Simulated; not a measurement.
# The substitutional impurity Ta_Al in Al2O3 (R-3c) at charge 0

One charge state (0) of a substitutional impurity in Al2O3 (R-3c), run in a cell of 80 host atoms with 1 Al taken out and 1 Ta put in.

Program: an electronic-structure code. Level of theory: plane-wave PAW DFT, PBEsol; relaxation and single points of a defect supercell. Results are calculated unless marked as measured.

### 1. The starting structure

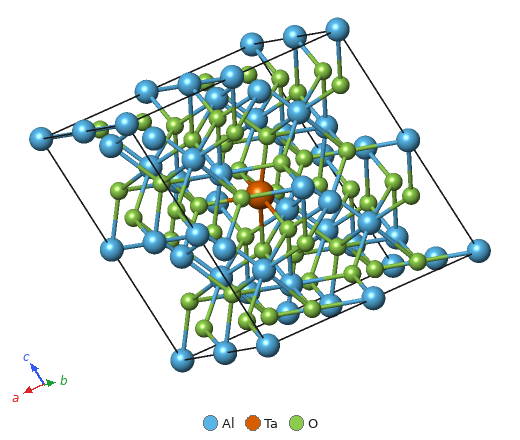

Start, viewed slightly off an axis; aluminium blue, tantalum orange, oxygen green. Bonds to atoms that aren't drawn are left out. Some periodic images of atoms are drawn too.

The cell holds 80 atoms: 31 Al, 1 Ta and 48 O. Its edges and angles: a = 10.278 Å, b = 10.278 Å, c = 10.278 Å, α = 55.3°, β = 55.3°, γ = 55.3°. It derives from Al2O3 (space group R-3c). Nearest the centre at fractional (0.426, 0.426, 0.426): Ta2 at 0.00 Å, O49 at 1.86 Å, O20 at 1.86 Å, O26 at 1.86 Å, O47 at 1.97 Å, O25 at 1.97 Å, O18 at 1.97 Å, Al1 at 2.66 Å.

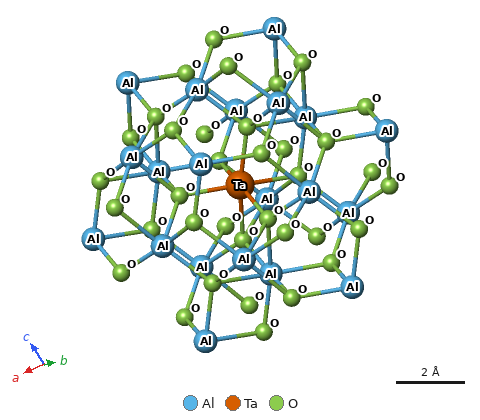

The atoms within 5 Å of the centre.

Structure file:

```xyz
80
Lattice="4.7733 2.7559 8.6752 -4.7733 2.7559 8.6752 0.0000 -5.5117 8.6752" Properties=species:S:1:pos:R:3 pbc="T T T"
Al    0.0000    0.0000    8.4317
Ta    0.0000    0.0000   11.0876
Al    0.0000    0.0000    1.9253
Al    0.0000    0.0000    4.5811
O     0.9268   -1.3779    5.4220
O     1.6567    0.1137    7.5908
O    -1.6567   -0.1137    5.4220
O     0.7299    1.4916    5.4220
O    -0.7299   -1.4916    7.5908
O    -0.9268    1.3779    7.5908
Al    0.0000   -2.7559   12.7694
Al    0.0000   -2.7559   15.4252
Al    0.0000   -2.7559    6.2629
Al    0.0000   -2.7559    8.9188
O     0.9268   -4.1338    9.7597
O     1.6567   -2.6422   11.9285
O    -1.6567   -2.8696    9.7597
O     0.7299   -1.2642    9.7597
O    -0.7299   -4.2475   11.9285
O    -0.9268   -1.3779   11.9285
Al   -2.3867    1.3779   12.7694
Al   -2.3867    1.3779   15.4252
Al   -2.3867    1.3779    6.2629
Al   -2.3867    1.3779    8.9188
O    -1.4598    0.0000    9.7597
O    -0.7299    1.4916   11.9285
O    -4.0434    1.2642    9.7597
O    -1.6567    2.8696    9.7597
O    -3.1166   -0.1137   11.9285
O    -3.3135    2.7559   11.9285
Al   -2.3867   -1.3779   17.1070
Al   -2.3867   -1.3779   19.7628
Al   -2.3867   -1.3779   10.6005
Al   -2.3867   -1.3779   13.2564
O    -1.4598   -2.7559   14.0973
O    -0.7299   -1.2642   16.2661
O    -4.0434   -1.4916   14.0973
O    -1.6567    0.1137   14.0973
O    -3.1166   -2.8696   16.2661
O    -3.3135    0.0000   16.2661
Al    2.3867    1.3779   12.7694
Al    2.3867    1.3779   15.4252
Al    2.3867    1.3779    6.2629
Al    2.3867    1.3779    8.9188
O     3.3135    0.0000    9.7597
O     4.0434    1.4916   11.9285
O     0.7299    1.2642    9.7597
O     3.1166    2.8696    9.7597
O     1.6567   -0.1137   11.9285
O     1.4598    2.7559   11.9285
Al    2.3867   -1.3779   17.1070
Al    2.3867   -1.3779   19.7628
Al    2.3867   -1.3779   10.6005
Al    2.3867   -1.3779   13.2564
O     3.3135   -2.7559   14.0973
O     4.0434   -1.2642   16.2661
O     0.7299   -1.4916   14.0973
O     3.1166    0.1137   14.0973
O     1.6567   -2.8696   16.2661
O     1.4598    0.0000   16.2661
Al    0.0000    2.7559   17.1070
Al    0.0000    2.7559   19.7628
Al    0.0000    2.7559   10.6005
Al    0.0000    2.7559   13.2564
O     0.9268    1.3779   14.0973
O     1.6567    2.8696   16.2661
O    -1.6567    2.6422   14.0973
O     0.7299    4.2475   14.0973
O    -0.7299    1.2642   16.2661
O    -0.9268    4.1338   16.2661
Al    0.0000    0.0000   21.4446
Al    0.0000    0.0000   24.1004
Al    0.0000    0.0000   14.9382
Al    0.0000    0.0000   17.5940
O     0.9268   -1.3779   18.4349
O     1.6567    0.1137   20.6037
O    -1.6567   -0.1137   18.4349
O     0.7299    1.4916   18.4349
O    -0.7299   -1.4916   20.6037
O    -0.9268    1.3779   20.6037
```

Screening for the image-charge correction: ε∞ = (3.29, 3.29, 3.26), ε0 = (9.66, 9.66, 11.75), from a response run on this crystal (DFPT, PBEsol) at that run's own cell.

The cell's shortest repeat is 9.5 Å.

The total moment is held at 2 μB.

### 2. Geometry, PBEsol

Random displacements of about 0.05 Å break the site symmetry at the start, so that the relaxation can reach a distorted minimum if there is one. Forces are taken at one point at (¼, ¼, ¼). The moment is locked at 2 μB to get this spin state; other moments, where tried, are runs of their own.

Contents of q0_M2.relax/input.yaml:

```yaml
crystal:
  lattice:
    - [2.38665266, 1.37793456, 4.33762254]
    - [-2.38665266, 1.37793456, 4.33762254]
    - [0.0, -2.75586912, 4.33762254]
  atoms:
    - { symbol: Al, position: [0.6479532, 0.6479532, 0.6479532] }
    - { symbol: Al, position: [0.8520468, 0.8520468, 0.8520468] }
    - { symbol: Al, position: [0.1479532, 0.1479532, 0.1479532] }
    - { symbol: Al, position: [0.3520468, 0.3520468, 0.3520468] }
    - { symbol: O, position: [0.44416831, 0.05583169, 0.75] }
    - { symbol: O, position: [0.94416831, 0.25, 0.55583169] }
    - { symbol: O, position: [0.05583169, 0.75, 0.44416831] }
    - { symbol: O, position: [0.75, 0.44416831, 0.05583169] }
    - { symbol: O, position: [0.25, 0.55583169, 0.94416831] }
    - { symbol: O, position: [0.55583169, 0.94416831, 0.25] }
  supercell: [2, 2, 2]
  defects: [{ substitution: { at: 1, symbol: Ta } }]
basis:
  ecutwfc: 420
  xc_grid: 2
hamiltonian:
  xc: pbesol
  pseudopotentials: { kind: paw, paw: { folder: soft_1 }, xc_functional: pbe }
kpoints:
  mp_grid: { grid: [1, 1, 1], shift: [0.25, 0.25, 0.25] }
magnetization:
  spin_polarized: true
  initial_magnetization: 2
  spin_locking: { lock_magnetization: hard }
scf:
  occupations: { method: fixed }
  max_iter: 60
output:
  forces: true
  charged_corrections: { epsilon: [3.29, 3.29, 3.26], static_epsilon: [9.66, 9.66, 11.75] }
relax:
  f_tol: 0.02
  max_steps: 80
  random_displacement: { amplitude: 0.05, seed: 6468 }
checkpoint:
  write: "../q0_M2.relax.run"
  compress: false
  write_wavefunctions: true
  write_every: 100000
```

Command:

```console
> dft run input.yaml --threads 4 --pin off --max-ram 7536MiB --backend cpu --events-out ev --progress --plain --runs-dir out
```

Numbers of over 12 decimals in the logs are rounded to 6 here.

What it wrote:

```text
[... repeated set-up lines and file paths are left out, and long positions are rounded to six places ...]
Engine: dft, aarch64-unknown-linux-gnu
Pseudopotentials: kind: paw
Pseudopotential: Al, paw, valence charge 3, recommended cutoff 420 eV (normal), soft_1/Al.paw
Pseudopotential: Ta, paw, valence charge 13, recommended cutoff 420 eV (normal), soft_1/Ta.paw
Pseudopotential: O, paw, valence charge 6, recommended cutoff 420 eV (normal), soft_1/O.paw
Functional definition: PBEsol
  exchange = pbesol_x
  correlation = pbesol_c
Crystal: 80 atoms, lattice volume = 684.717 Å³
Basis set: ecut = 420 eV, 13355 PW (Γ), exchange–correlation on 144×144×144 points (8 copies of the dense FFT grid, shifted against one another)
Bands: 278, of which v1, the nominal top of the filled ones, is band 197 counted from 1 (196 counted from 0)
Symmetry: 1 space group operations
k-points: 1
Non-local potential: Al, projectors of the file, l = 0: 2, l = 1: 2, l = 2: 1
Non-local potential: Ta, projectors of the file, l = 0: 3, l = 1: 2, l = 2: 2, l = 3: 1
Non-local potential: O, projectors of the file, l = 0: 2, l = 1: 2, l = 2: 1
PAW form: soft (Blöchl's): semilocal exchange-correlation on the pseudo side does not see the compensation charge
PAW frozen core: Al, regenerated for the run's functional, and the local potential with it (the file was generated under x = pbe(κ = 0.804, μ = 0.219515), c = pbe(β = 0.066725))
PAW frozen core: Ta, regenerated for the run's functional, and the local potential with it (the file was generated under x = pbe(κ = 0.804, μ = 0.219515), c = pbe(β = 0.066725))
PAW frozen core: O, regenerated for the run's functional, and the local potential with it (the file was generated under x = pbe(κ = 0.804, μ = 0.219515), c = pbe(β = 0.066725))
PAW one-centre angular grid: Al, 110 points (default); XC on 64 Gauss nodes
PAW one-centre angular grid: Ta, 590 points (default); XC on 64 Gauss nodes
PAW one-centre angular grid: O, 110 points (default); XC on 64 Gauss nodes
Initial density: superposition of atomic densities (chi_scale 0.1, normalization cell, long waves kept (reshape's long-wave potential 0.39 eV rms))
Starting moments: Σ|m| = 2 μB on 80 of 80 sites
Initial wavefunctions: pseudopotential atomic-orbital guess
Functional: x = pbesol(κ = 0.804, μ = 0.123457), c = pbesol(β = 0.046)
SCF iter   1: F=—  HF=-53133.832837 eV  |F-HF|=—  |Δ(HF+E_count)|=         —  Δρ=6.06e-2 (↑6.06e-2 ↓5.76e-2)  dr2=1.04e2  dr2_m=8.06e-1  M=2.000 μB ∫|m|=2.041 μB  β_m=0.30  ethr=3.10e-3  ⟨swp⟩=5.0  Hψ=1700  notcnv=0  defer=156
preconditioner: auto → Resta (q_TF=auto, 2.488 Å⁻¹)  ε∞=3.4  [insulator: Δε(μ)=0.116 eV  Ē_g=18.061 eV  n_scr=174 (ndim 8)  ℏωp=27.9 eV  f_vac=0.000  ε∞_Penn≈3.4]
spin=Collinear: Resta preconditioning applied to the charge; magnetization (m = ρ↑ − ρ↓) channel mixes plain (no charge-response kernel on spin).
SCF iter   2: F=—  HF=-53112.141592 eV  |F-HF|=—  |Δ(HF+E_count)|=    2.17e1  Δρ=3.19e-2 (↑3.19e-2 ↓2.94e-2)  dr2=3.04e1  dr2_m=3.81e-1  M=2.000 μB ∫|m|=2.030 μB  β_m=0.45  ethr=3.10e-3  ⟨swp⟩=3.0  Hψ=976  notcnv=0  defer=157
SCF iter   3: F=—  HF=-53103.732400 eV  |F-HF|=—  |Δ(HF+E_count)|=    8.41e0  Δρ=1.20e-2 (↑1.20e-2 ↓1.12e-2)  dr2=1.98e0  dr2_m=3.49e-2  M=2.000 μB ∫|m|=2.044 μB  β_m=0.63  ethr=3.10e-3  ⟨swp⟩=3.0  Hψ=980  notcnv=0  defer=155
SCF iter   4: F=—  HF=-53103.396157 eV  |F-HF|=—  |Δ(HF+E_count)|=   3.36e-1  Δρ=3.08e-3 (↑3.08e-3 ↓2.91e-3)  dr2=1.41e-1  dr2_m=5.48e-3  M=2.000 μB ∫|m|=2.063 μB  β_m=0.68  ethr=5.03e-4  ⟨swp⟩=3.0  Hψ=778  notcnv=0  defer=158
SCF iter   5: F=—  HF=-53103.393644 eV  |F-HF|=—  |Δ(HF+E_count)|=   2.51e-3  Δρ=1.18e-3 (↑1.18e-3 ↓9.48e-4)  dr2=2.06e-2  dr2_m=2.78e-4  M=2.000 μB ∫|m|=2.071 μB  β_m=0.62  ethr=3.59e-5  ⟨swp⟩=3.0  Hψ=887  notcnv=0  defer=158
SCF iter   6: F=—  HF=-53103.391462 eV  |F-HF|=—  |Δ(HF+E_count)|=   2.18e-3  Δρ=3.44e-4 (↑3.44e-4 ↓2.56e-4)  dr2=1.28e-3  dr2_m=1.05e-4  M=2.000 μB ∫|m|=2.072 μB  β_m=0.81  ethr=5.23e-6  ⟨swp⟩=2.5  Hψ=794  notcnv=0  defer=158
SCF iter   7: F=—  HF=-53103.392900 eV  |F-HF|=—  |Δ(HF+E_count)|=   1.44e-3  Δρ=1.76e-4 (↑1.76e-4 ↓7.40e-5)  dr2=3.22e-4  dr2_m=3.77e-5  M=2.000 μB ∫|m|=2.073 μB  β_m=0.86  ethr=3.25e-7  ⟨swp⟩=2.0  Hψ=878  notcnv=0  defer=158
SCF iter   8: F=—  HF=-53103.392902 eV  |F-HF|=—  |Δ(HF+E_count)|=   2.22e-6  Δρ=7.40e-5 (↑7.40e-5 ↓5.76e-5)  dr2=7.70e-5  dr2_m=3.76e-6  M=2.000 μB ∫|m|=2.073 μB  β_m=0.73  ethr=8.18e-8  ⟨swp⟩=2.5  Hψ=798  notcnv=0  defer=158
SCF iter   9: F=—  HF=-53103.392887 eV  |F-HF|=—  |Δ(HF+E_count)|=   1.51e-5  Δρ=2.30e-5 (↑2.30e-5 ↓8.12e-6)  dr2=6.16e-6  dr2_m=7.82e-7  M=2.000 μB ∫|m|=2.073 μB  β_m=0.80  ethr=2.54e-9  ⟨swp⟩=2.0  Hψ=1645  notcnv=0
SCF iter  10: F=-53103.392887 eV  HF=-53103.392887 eV  |F-HF|=6.49e-8  |Δ(HF+E_count)|=   2.06e-7  Δρ=5.60e-6 (↑5.60e-6 ↓4.29e-6)  dr2=4.88e-7  dr2_m=2.47e-8  M=2.000 μB ∫|m|=2.073 μB  ethr=1.56e-9  ⟨swp⟩=3.5  Hψ=1246  notcnv=0
SCF 1 converged in 10 iterations: F = -53103.392887 eV  dr2 = 4.88e-7
  greatest PAW one-centre occupation: 1.001 electrons in one spin orbital (limit 2), on the Ta atom at site 1 (counted from 0), in its partial waves of l = 1
relax step   1: F+E_penalty+E_count = -53103.39288661 eV  Δ(F+E_penalty+E_count) = +0.000e0 eV  max|allowed force component| = 6.581e0 eV/Å  Δτ_max = 0.0000 Å  (10 SCF iters, dr2 threshold 1.00e-5 eV, accepted)
[... the SCF cycles and remarks between the steps are left out from here to the last step ...]
relax step   2: F+E_penalty+E_count = -53107.23343487 eV  Δ(F+E_penalty+E_count) = -3.841e0 eV  max|allowed force component| = 1.467e0 eV/Å  Δτ_max = 0.1533 Å  (6 SCF iters, dr2 threshold 1.00e-4 eV, accepted)
relax step   3: F+E_penalty+E_count = -53106.80037675 eV  Δ(F+E_penalty+E_count) = +4.331e-1 eV  max|allowed force component| = 6.501e0 eV/Å  Δτ_max = 0.2000 Å  (8 SCF iters, dr2 threshold 1.00e-4 eV, rejected (line search))
relax step   4: F+E_penalty+E_count = -53108.03273543 eV  Δ(F+E_penalty+E_count) = -7.993e-1 eV  max|allowed force component| = 2.475e-1 eV/Å  Δτ_max = 0.0873 Å  (10 SCF iters, accepted)
relax step   5: F+E_penalty+E_count = -53107.82357123 eV  Δ(F+E_penalty+E_count) = +2.092e-1 eV  max|allowed force component| = 1.337e0 eV/Å  Δτ_max = 0.1000 Å  (7 SCF iters, dr2 threshold 3.83e-6 eV, rejected (line search))
relax step   6: F+E_penalty+E_count = -53108.06678380 eV  Δ(F+E_penalty+E_count) = -3.405e-2 eV  max|allowed force component| = 1.250e-1 eV/Å  Δτ_max = 0.0141 Å  (10 SCF iters, accepted)
relax step   7: F+E_penalty+E_count = -53108.01248009 eV  Δ(F+E_penalty+E_count) = +5.430e-2 eV  max|allowed force component| = 1.005e0 eV/Å  Δτ_max = 0.0500 Å  (9 SCF iters, dr2 threshold 9.76e-7 eV, rejected (line search))
relax step   8: F+E_penalty+E_count = -53108.07115685 eV  Δ(F+E_penalty+E_count) = -4.373e-3 eV  max|allowed force component| = 6.301e-2 eV/Å  Δτ_max = 0.0111 Å  (9 SCF iters, accepted)
relax step   9: F+E_penalty+E_count = -53108.07198772 eV  Δ(F+E_penalty+E_count) = -8.309e-4 eV  max|allowed force component| = 2.128e-2 eV/Å  Δτ_max = 0.0041 Å  (5 SCF iters, dr2 threshold 1.01e-6 eV, accepted)
SCF iter   1: F=—  HF=-53108.071595 eV  |F-HF|=—  |Δ(HF+E_count)|=         —  Δρ=5.08e-5 (↑5.08e-5 ↓3.73e-5)  dr2=3.62e-5  dr2_m=2.69e-6  M=2.000 μB ∫|m|=2.086 μB  β_m=0.30  ethr=1.94e-7  ⟨swp⟩=4.0  Hψ=1052  notcnv=0  defer=158
SCF iter   2: F=—  HF=-53108.072088 eV  |F-HF|=—  |Δ(HF+E_count)|=   4.94e-4  Δρ=3.52e-5 (↑3.52e-5 ↓2.57e-5)  dr2=1.72e-5  dr2_m=1.31e-6  M=2.000 μB ∫|m|=2.086 μB  β_m=0.62  ethr=9.19e-9  ⟨swp⟩=1.0  Hψ=572  notcnv=0  defer=154
SCF iter   3: F=—  HF=-53108.072084 eV  |F-HF|=—  |Δ(HF+E_count)|=   4.26e-6  Δρ=5.32e-6 (↑5.32e-6 ↓4.70e-6)  dr2=4.63e-7  dr2_m=1.27e-8  M=2.000 μB ∫|m|=2.086 μB  β_m=0.62  ethr=4.38e-9  ⟨swp⟩=2.0  Hψ=797  notcnv=0  defer=154
iter 4 did not close the SCF: its close was put off for a magnetic moment that had not settled (scf_convergence_deferred on its scf_iter line)
SCF iter   4: F=-53108.072084 eV  HF=-53108.072084 eV  |F-HF|=2.15e-8  |Δ(HF+E_count)|=   5.93e-8  Δρ=2.47e-6 (↑2.47e-6 ↓1.76e-6)  dr2=7.49e-8  dr2_m=5.88e-9  M=2.000 μB ∫|m|=2.086 μB  β_m=0.78  ethr=2.54e-11  ⟨swp⟩=4.0  Hψ=1407  notcnv=0
SCF iter   5: F=-53108.072084 eV  HF=-53108.072084 eV  |F-HF|=3.71e-9  |Δ(HF+E_count)|=   1.43e-9  Δρ=1.03e-6 (↑1.03e-6 ↓5.02e-7)  dr2=8.77e-9  dr2_m=1.30e-9  M=2.000 μB ∫|m|=2.086 μB  ethr=1.90e-11  ⟨swp⟩=1.0  Hψ=1361  notcnv=0
SCF 10 converged in 5 iterations: F = -53108.072084 eV  dr2 = 8.77e-9
relax step  10: F+E_penalty+E_count = -53108.07208378 eV  Δ(F+E_penalty+E_count) = -9.606e-5 eV  max|allowed force component| = 6.645e-3 eV/Å  Δτ_max = 0.0008 Å  (5 SCF iters, accepted)
NSCF: frozen V_eff on 1 k-points
the band table was solved once a step of the walk had ended and its energy, with any forces and stress, was formed, with the checks that follow a solve (2865 applications of the Hamiltonian). They found nothing against the state; [...]
SCF converged after 5 iterations
Magnetization: 2.0000 μB (198.0000 up, 196.0000 down)
Absolute magnetization: 2.0963 μB (∫|ρ↑−ρ↓|, with the PAW one-centre terms)
Spin contamination: 0.0040 ħ² per cell (⟨S²⟩ above its minimum at these occupations)
Per-site moments (μB) at R_I (Å): [(0.000673811, 0.758893), (0.690808, 0.826845), (0.000150277, 0.766236), [... 77 left out ...]
Free energy (F): -53108.072084 eV
Harris-Foulkes:  -53108.072084 eV  (|F-HF|=3.71e-9)
Internal energy: -53108.072084 eV  (E = F + TS)
E sigma→0 (E₀):  -53108.072084 eV
Fermi energy:    12.836615 (↑ 12.836615, ↓ 7.841038) eV
--- Per-component energies (eV) ---
  E_band       = 344.852545
  E_kinetic    = 9479.533923
  E_local      = -16596.812521  (includes V_loc(G=0)·N_el)
  E_nonlocal   = 2813.754859
  E_hartree    = 6300.879390
  E_xc         = -4964.428638
  E_vxc        = -5622.320599  (∫ρ·V_xc dr)
  E_paw        = -29907.118375  (= ΣΔE_a)
  E_vpaw       = -2331.100486  (= ΣTr[D̂ρ^β])
  E_aug_tail   = 0.038168  (compensation charges beyond the density's cutoff)
  E_ewald      = -20236.419734
  E_core_change = 2.500844  (= ΣΔE_core)
  E_smearing   = -0.000000  (= −TS)
  E_closure    = 0.000000  (closes the sum)
  Σ components = -53108.072084   (vs F -53108.072084, Δ=0.00e0)
--- Forces (eV/Å), atoms counted from 1 ---
  atom   1  Al    -0.00182617     0.00322102     0.00008856
  atom   2  Ta     0.00664524    -0.00260258    -0.00286010
  [... 15 atoms left out ...]
  atom  18  O     -0.00128508     0.00100870     0.00234508
  [... 1 atom left out ...]
  atom  20  O      0.00065906    -0.00272342     0.00012890
  [... 4 atoms left out ...]
  atom  25  O     -0.00070574    -0.00049725    -0.00119960
  atom  26  O     -0.00030952     0.00140335    -0.00020687
  [... 20 atoms left out ...]
  atom  47  O     -0.00039487     0.00157429     0.00213251
  [... 1 atom left out ...]
  atom  49  O      0.00090693     0.00048299     0.00250754
  [... 3 atoms left out ...]
  atom  53  Al     0.00434102    -0.00038399    -0.00049031
  [... 9 atoms left out ...]
  atom  63  Al    -0.00135091     0.00029552    -0.00016736
  [... 17 atoms left out ...]
  max |Σ_I F_I| component: 1.93e-5 eV/Å
--- Band table (eV) ---
  k-point 0 ↑: bands = ["-56.5401", "-23.6030", "-23.5781", "-23.2146", [... 270 left out ...] "20.7808", "20.8911", "20.9152", "21.0100"]
  k-point 0 ↓: bands = ["-55.9283", "-22.9000", "-22.8538", "-22.1350", [... 270 left out ...] "20.7989", "20.9242", "20.9442", "21.0300"]
--- Relaxed structure (10 steps of the walk, 7 accepted, 0 SCFs on fresh bases) ---
  F+E_penalty+E_count = -53108.07208378 eV   max|allowed force component| = 6.645e-3 eV/Å
  atoms:
    - { symbol: Al, position: [0.324666, 0.321249, 0.321559] }
    - { symbol: Ta, position: [0.429366, 0.430705, 0.424344] }
    [... 15 atoms left out ...]
    - { symbol: O, position: [0.375764, 0.211678, 0.530990] }
    [... 1 atom left out ...]
    - { symbol: O, position: [0.256784, 0.475980, 0.649066] }
    [... 4 atoms left out ...]
    - { symbol: O, position: [0.210664, 0.528744, 0.378353] }
    - { symbol: O, position: [0.472793, 0.647730, 0.259984] }
    [... 20 atoms left out ...]
    - { symbol: O, position: [0.533083, 0.375731, 0.205097] }
    [... 1 atom left out ...]
    - { symbol: O, position: [0.643585, 0.261070, 0.475444] }
    [... 3 atoms left out ...]
    - { symbol: Al, position: [0.577641, 0.066353, 0.577308] }
    [... 9 atoms left out ...]
    - { symbol: Al, position: [0.576982, 0.576327, 0.067260] }
    [... 17 atoms left out ...]
```

The job ended after 3.5 min (4 threads of Arm Neoverse V1, shared host; peak memory 2.3 GiB).

(Part 1 of 2 ends here.)

[Logs are printed without paths, hosts, clocks, repeated set-up lines and the standing remarks that a program may print on its own settings, such as how far it seeks lower states.]

[Hosts, paths, dates, database ids (printed as entryN), source tags and the programs' standing remarks are cut or masked in the printed files.]

[A defect's name tells the site on which it was built; relaxed atoms can leave that site.]

[For some hosts the program warned that the k-mesh of the response run may be too coarse for force constants and the static dielectric constant; such warnings are not shown here.]
